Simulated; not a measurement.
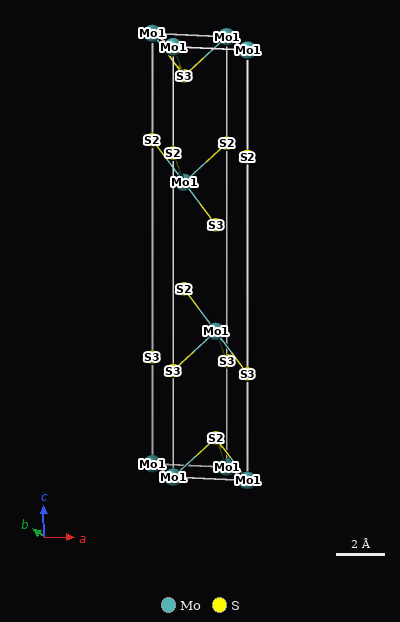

**Figure 1.** The input geometry (ball-and-stick view of the cell 3 times as large as that of the calculation, set on its symmetry axes, seen slightly off an axis; atoms are numbered from 1 in the order of the input). An atom can appear more than once, as a periodic image. Near neighbours in the periodic cell (some may lie outside the picture): Mo has 6 S at 2.42 Å; S has 3 Mo at 2.42 Å.

MoS2: single-point calculation

MoS2 (R-3m, 3 atoms in the cell), computed with DFT, PBEsol, plane waves, PAW, no spin polarisation.

The structure derives from an entry of the Crystallography Open Database. The geometry comes from this level: r2scan-rvv10. It belongs to a series of runs on one base structure; here: drawn settings. Figures and captions count atoms from 1; the log counts them from 0 in places.

## Input
```yaml
crystal:
  lattice:
    - [1.596545935, 0.9217662254, 6.0769395131]
    - [-1.596545935, 0.9217662254, 6.0769395131]
    - [0.0, -1.8435324507, 6.0769395131]
  atoms:
    - { symbol: Mo, position: [0.0, 0.0, 0.0] }
    - { symbol: S, position: [0.7525772657, 0.7525772657, 0.7525772657] }
    - { symbol: S, position: [0.2474227343, 0.2474227343, 0.2474227343] }
kpoints:
  mp_grid: { grid: [6, 6, 6] }
hamiltonian:
  xc: pbesol
scf:
  occupations: { method: fermi_dirac, width: 0.02 }
output:
  optics:
    e_range: [0, 30]
    de: 0.05
    sigma: 0.05
    scissors: 0
    scheme: fermi_dirac
    drude_damping: 0.02
    bands: { spectra_wanted_up_to: 30 }
```

Hardware: 4 threads of Arm Neoverse V2, 24 GiB of memory available, shared host.

Run as:
```bash
dft run input.yaml --threads 4 --pin off --max-ram 3686MiB --backend cpu --events-out ev --progress --plain --runs-dir out
```

## Output
```
basis.fft_grid_basis auto: the FFT boxes are laid along the combinations [[1, 0, -1], [0, 1, -1], [0, 0, 1]] of the cell's own vectors, 3.193, 3.193 and 6.350 Å long. The dense box has 24×24×45 points. Along the cell's own vectors, as sized, it would have 45×45×45, 3.52 times as many. Of the 12 symmetry operations that the crystal satisfies within crystal.symmetry.tolerance (time reversal apart; of a slab, those that keep its plane) the dense box along the cell's own vectors carries 12, and the one as laid loses 8 of those. basis.fft_grid_basis: typed keeps the cell's own vectors: state it where this run's energies or levels are differenced outside the engine with another run's, or held beside a run that keeps those vectors.
Engine: dft, aarch64-unknown-linux-gnu
Pseudopotentials: kind: paw
Pseudopotential: Mo, paw, valence charge 14, recommended cutoff 420 eV (normal), Mo.paw
Pseudopotential: S, paw, valence charge 6, recommended cutoff 420 eV (normal), S.paw
Functional definition: PBEsol
  exchange = pbesol_x
  correlation = pbesol_c
Crystal: 3 atoms, lattice volume = 53.658 Å³
Basis set: ecut = 420 eV, 1059 PW (Γ), FFT grids on a1−a3, a2−a3, a3
Bands: 17, of which v1, the nominal top of the filled ones, is band 13 counted from 1 (12 counted from 0)
Symmetry: 12 space group operations
Space group: R-3m (ITA 166), of the structure as read, at distance tolerance 3.8e-5 Å
k-points: 32 of 216
Non-local potential: Mo, projectors of the file, l = 0: 3, l = 1: 2, l = 2: 2, l = 3: 1
Non-local potential: S, projectors of the file, l = 0: 2, l = 1: 2, l = 2: 2
PAW form: soft (Blöchl's): semilocal exchange-correlation on the pseudo side does not see the compensation charge
PAW frozen core: Mo, regenerated for the run's functional, and the local potential with it (the file was generated under x = pbe(κ = 0.804, μ = 0.2195149727645171), c = pbe(β = 0.06672455060314922))
PAW frozen core: S, regenerated for the run's functional, and the local potential with it (the file was generated under x = pbe(κ = 0.804, μ = 0.2195149727645171), c = pbe(β = 0.06672455060314922))
PAW one-centre angular grid: Mo, 590 points (default); XC on 64 Gauss nodes
PAW one-centre angular grid: S, 110 points (default); XC on 64 Gauss nodes
Initial density: superposition of atomic densities (neutral atoms: chi_scale 0, normalization atom), corrected by the library's trained network
Initial wavefunctions: pseudopotential atomic-orbital guess
Functional: x = pbesol(κ = 0.804, μ = 0.12345679012345678), c = pbesol(β = 0.046)
SCF iter   1: F=—  HF=-6669.366760 eV  |F-HF|=—  |Δ(HF+E_count)|=         —  Δρ=6.30e-3  dr2=1.82e-2  ethr=1.77e-3  ⟨swp⟩=6.0  Hψ=3029  notcnv=0
preconditioner: auto → Kerker (q_TF=auto, 2.418 Å⁻¹)  [metal: Δε(μ)=0.018 eV  Ē_g=7.907 eV  σ=0.020 eV  W_gap=0.22  n_scr=16 (ndim 8)  ℏωp=21.5 eV  f_vac=0.009  D(μ)=1.34/eV (n_scr^D=4)]
SCF iter   2: F=—  HF=-6669.363929 eV  |F-HF|=—  |Δ(HF+E_count)|=   2.83e-3  Δρ=3.27e-3  dr2=5.62e-3  ethr=7.02e-5  ⟨swp⟩=2.3  Hψ=1019  notcnv=0
SCF iter   3: F=—  HF=-6669.362745 eV  |F-HF|=—  |Δ(HF+E_count)|=   1.18e-3  Δρ=5.80e-4  dr2=4.51e-4  ethr=2.16e-5  ⟨swp⟩=2.6  Hψ=964  notcnv=0
SCF iter   4: F=—  HF=-6669.362695 eV  |F-HF|=—  |Δ(HF+E_count)|=   4.95e-5  Δρ=1.89e-4  dr2=6.07e-5  ethr=1.73e-6  ⟨swp⟩=2.4  Hψ=811  notcnv=0
SCF iter   5: F=—  HF=-6669.362701 eV  |F-HF|=—  |Δ(HF+E_count)|=   5.20e-6  Δρ=5.69e-5  dr2=7.12e-6  ethr=2.34e-7  ⟨swp⟩=2.1  Hψ=738  notcnv=0
SCF iter   6: F=—  HF=-6669.362703 eV  |F-HF|=—  |Δ(HF+E_count)|=   2.14e-6  Δρ=1.94e-5  dr2=3.10e-7  ethr=2.74e-8  ⟨swp⟩=2.0  Hψ=766  notcnv=0
SCF iter   7: F=—  HF=-6669.362703 eV  |F-HF|=—  |Δ(HF+E_count)|=   4.86e-8  Δρ=3.89e-6  dr2=8.04e-9  ethr=1.19e-9  ⟨swp⟩=2.0  Hψ=797  notcnv=0
SCF iter   8: F=—  HF=-6669.362703 eV  |F-HF|=—  |Δ(HF+E_count)|=   6.86e-9  Δρ=9.95e-7  dr2=7.17e-10  ethr=3.09e-11  ⟨swp⟩=2.0  Hψ=801  notcnv=0
SCF iter   9: F=—  HF=-6669.362703 eV  |F-HF|=—  |Δ(HF+E_count)|=  2.52e-10  Δρ=1.63e-7  dr2=2.21e-11  ethr=2.76e-12  ⟨swp⟩=2.1  Hψ=766  notcnv=0
SCF iter  10: F=-6669.362703 eV  HF=-6669.362703 eV  |F-HF|=9.09e-13  |Δ(HF+E_count)|=  8.19e-12  Δρ=2.96e-8  dr2=5.50e-13  ethr=1.00e-12  ⟨swp⟩=2.2  Hψ=1077  notcnv=0
SCF 1 converged in 10 iterations: F = -6669.362703 eV  dr2 = 5.50e-13
  greatest PAW one-centre occupation: 0.999 electrons in one spin orbital (limit 2), on the Mo atom at site 0 (counted from 0), in its partial waves of l = 0
```

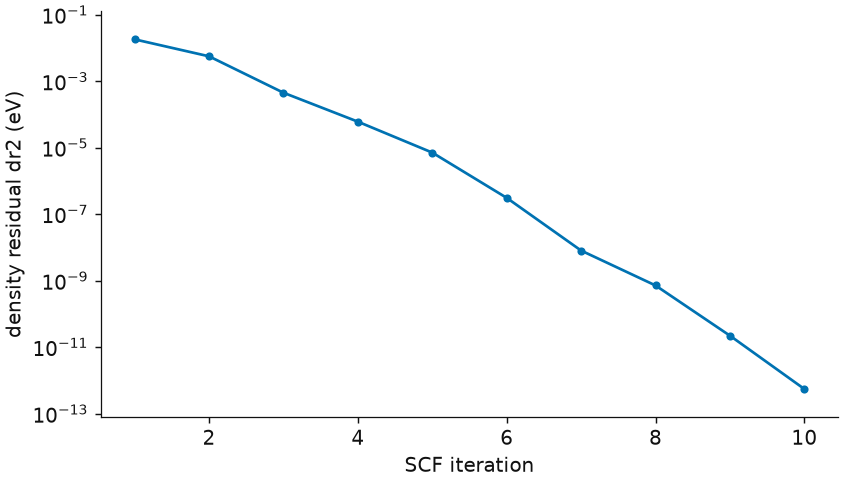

**Figure 2.** Convergence of the self-consistent field: density residual dr2 against the SCF iteration. The residual falls at every step.

```
NSCF: frozen V_eff on 32 k-points
Optics k sum: 0 of 32 k-points
Optics k sum: 2 of 32 k-points
Optics k sum: 4 of 32 k-points
Optics k sum: 5 of 32 k-points
Optics k sum: 7 of 32 k-points
Optics k sum: 8 of 32 k-points
Optics k sum: 10 of 32 k-points
Optics k sum: 12 of 32 k-points
Optics k sum: 13 of 32 k-points
Optics k sum: 15 of 32 k-points
Optics k sum: 16 of 32 k-points
Optics k sum: 18 of 32 k-points
Optics k sum: 20 of 32 k-points
Optics k sum: 21 of 32 k-points
Optics k sum: 23 of 32 k-points
Optics k sum: 24 of 32 k-points
Optics k sum: 26 of 32 k-points
Optics k sum: 28 of 32 k-points
Optics k sum: 29 of 32 k-points
Optics k sum: 31 of 32 k-points
Optics k sum: 32 of 32 k-points
Optics k sum: 0 of 32 k-points
Optics k sum: 2 of 32 k-points
Optics k sum: 4 of 32 k-points
Optics k sum: 5 of 32 k-points
Optics k sum: 7 of 32 k-points
Optics k sum: 8 of 32 k-points
Optics k sum: 10 of 32 k-points
Optics k sum: 12 of 32 k-points
Optics k sum: 13 of 32 k-points
Optics k sum: 15 of 32 k-points
Optics k sum: 16 of 32 k-points
Optics k sum: 18 of 32 k-points
Optics k sum: 20 of 32 k-points
Optics k sum: 21 of 32 k-points
Optics k sum: 23 of 32 k-points
Optics k sum: 24 of 32 k-points
Optics k sum: 26 of 32 k-points
Optics k sum: 28 of 32 k-points
Optics k sum: 29 of 32 k-points
Optics k sum: 31 of 32 k-points
Optics k sum: 32 of 32 k-points
Optics k sum: 0 of 32 k-points
Optics k sum: 2 of 32 k-points
Optics k sum: 4 of 32 k-points
Optics k sum: 5 of 32 k-points
Optics k sum: 7 of 32 k-points
Optics k sum: 8 of 32 k-points
Optics k sum: 10 of 32 k-points
Optics k sum: 12 of 32 k-points
Optics k sum: 13 of 32 k-points
Optics k sum: 15 of 32 k-points
Optics k sum: 16 of 32 k-points
Optics k sum: 18 of 32 k-points
Optics k sum: 20 of 32 k-points
Optics k sum: 21 of 32 k-points
Optics k sum: 23 of 32 k-points
Optics k sum: 24 of 32 k-points
Optics k sum: 26 of 32 k-points
Optics k sum: 28 of 32 k-points
Optics k sum: 29 of 32 k-points
Optics k sum: 31 of 32 k-points
Optics k sum: 32 of 32 k-points
Optics k sum: 0 of 32 k-points
Optics k sum: 2 of 32 k-points
Optics k sum: 4 of 32 k-points
Optics k sum: 5 of 32 k-points
Optics k sum: 7 of 32 k-points
Optics k sum: 8 of 32 k-points
Optics k sum: 10 of 32 k-points
Optics k sum: 12 of 32 k-points
Optics k sum: 13 of 32 k-points
Optics k sum: 15 of 32 k-points
Optics k sum: 16 of 32 k-points
Optics k sum: 18 of 32 k-points
Optics k sum: 20 of 32 k-points
Optics k sum: 21 of 32 k-points
Optics k sum: 23 of 32 k-points
Optics k sum: 24 of 32 k-points
Optics k sum: 26 of 32 k-points
Optics k sum: 28 of 32 k-points
Optics k sum: 29 of 32 k-points
Optics k sum: 31 of 32 k-points
Optics k sum: 32 of 32 k-points
Optics k sum: 0 of 32 k-points
Optics k sum: 2 of 32 k-points
Optics k sum: 4 of 32 k-points
Optics k sum: 5 of 32 k-points
Optics k sum: 7 of 32 k-points
Optics k sum: 8 of 32 k-points
Optics k sum: 10 of 32 k-points
Optics k sum: 12 of 32 k-points
Optics k sum: 13 of 32 k-points
Optics k sum: 15 of 32 k-points
Optics k sum: 16 of 32 k-points
Optics k sum: 18 of 32 k-points
Optics k sum: 20 of 32 k-points
Optics k sum: 21 of 32 k-points
Optics k sum: 23 of 32 k-points
Optics k sum: 24 of 32 k-points
Optics k sum: 26 of 32 k-points
Optics k sum: 28 of 32 k-points
Optics k sum: 29 of 32 k-points
Optics k sum: 31 of 32 k-points
Optics k sum: 32 of 32 k-points
output.optics: what the bands over the 55 summed would add to eps1, eps2 and the energy-loss function is held between a lower and an upper bound (7 Lanczos steps). eps1, eps2 and their loss function (loss_summed_bands) are given on every row as the summed bands alone make them. Along an axis, on a row where the two bounds hold the loss function to about 1 % of the greater of itself and 0.5 % of |1/eps|, its cell (loss_completed) is given, with the completed eps1 and eps2 that it is formed of (a cell that is left empty reads nan in the table and null in the record). The two bounds hold it so along every axis on all 600 rows up to 30.000 eV. The run works to bound the rows up to 30.000 eV and no higher ones: a peak of the loss function over that energy may be left empty with no warning. To have the run work for it, set output.optics.bands.spectra_wanted_up_to to a higher energy. perfect_screening_sum, loss_f_sum_n_eff and, beside carriers, perfect_screening_limit are those of loss_summed_bands: over the bounded function the two sums would run over rows that are not all bounded, and lack what the bands left out lay past the top of the energy grid. Bounded is said of the bands left out alone, which are those that the basis at basis.ecutwfc holds: it says nothing of that cutoff, of the k-point mesh, of what the sum inside its cells errs by (eps2_relative_error), of the factors of all_electron_strengths, nor of how far the SCF is converged. The bands left out are taken at the k-points, and what their mean over the points' cells stands off that by is in neither bound: the run's estimate of it, which the test of a row counts in, is 0.19 % of |eps| at the most among the values given; where the mean stood off by over 0.5 % the points' spread read 0.1 to 3 times that
SCF converged after 10 iterations
Free energy (F): -6669.362703 eV
Harris-Foulkes:  -6669.362703 eV  (|F-HF|=9.09e-13)
Internal energy: -6669.361075 eV  (E = F + TS)
E sigma→0 (E₀):  -6669.361889 eV
Entropy (-TS):   -0.001628 eV (-0.543 meV/atom)
Fermi energy:    10.793793 eV
--- Per-component energies (eV) ---
  E_band       = -157.919450
  E_kinetic    = 654.137711
  E_local      = -1900.975146  (includes V_loc(G=0)·N_el)
  E_nonlocal   = 201.553927
  E_hartree    = 722.602031
  E_xc         = -374.641104
  E_vxc        = -403.226360  (∫ρ·V_xc dr)
  E_paw        = -4311.810447  (= ΣΔE_a)
  E_vpaw       = -154.613676  (= ΣTr[D̂ρ^β])
  E_aug_tail   = 0.000041  (compensation charges beyond the density's cutoff)
  E_ewald      = -1660.561288
  E_core_change = 0.333198  (= ΣΔE_core)
  E_smearing   = -0.001628  (= −TS)
  E_closure    = -0.000000  (closes the sum)
  Σ components = -6669.362703   (vs F -6669.362703, Δ=0.00e0)
--- Band table (eV; the first three rows and the last of 32) ---
  k-point 0: bands = ["-50.7241", "-24.8042", "-24.7270", "-24.7270", "-4.0273", "-2.4168", "3.9835", "7.0240", "7.0240", "9.4079", "9.6757", "10.0232", "10.0232", "10.8102", "10.8102", "14.1591", "14.1591"]
  k-point 1: bands = ["-50.7150", "-24.8196", "-24.7859", "-24.7482", "-3.6006", "-2.3317", "4.5240", "6.2892", "7.2014", "8.1258", "9.1881", "9.3945", "9.7936", "11.1496", "11.6353", "13.5605", "13.9755"]
  k-point 2: bands = ["-50.6969", "-25.0004", "-24.7902", "-24.7492", "-2.6806", "-2.0096", "5.0788", "5.4832", "6.3837", "7.0606", "8.1936", "9.2005", "9.2342", "11.9284", "12.1344", "14.0574", "14.3584"]
  k-point 31: bands = ["-50.7241", "-24.8043", "-24.7270", "-24.7270", "-3.6982", "-2.9295", "5.1395", "7.0119", "7.0475", "7.0475", "10.0375", "10.0375", "10.6740", "10.6740", "10.9028", "14.3043", "14.3043"]
```

## Summary

| quantity | value |
| --- | --- |
| outcome | converged |
| space group (tolerance 0.01 Å) | R-3m (166) |
| electrons treated | 26 |
| free energy | −6669.3627 eV |
| Fermi energy | 10.794 eV |
| band gap | none (metallic) |
| wall time | 62 s (CPU time 4 min) |
| peak memory | 0.77 GiB |

## Remarks

Settings chosen away from the usual ones: drawn settings. Warnings of the run: the optical spectrum is taken on partly filled bands.
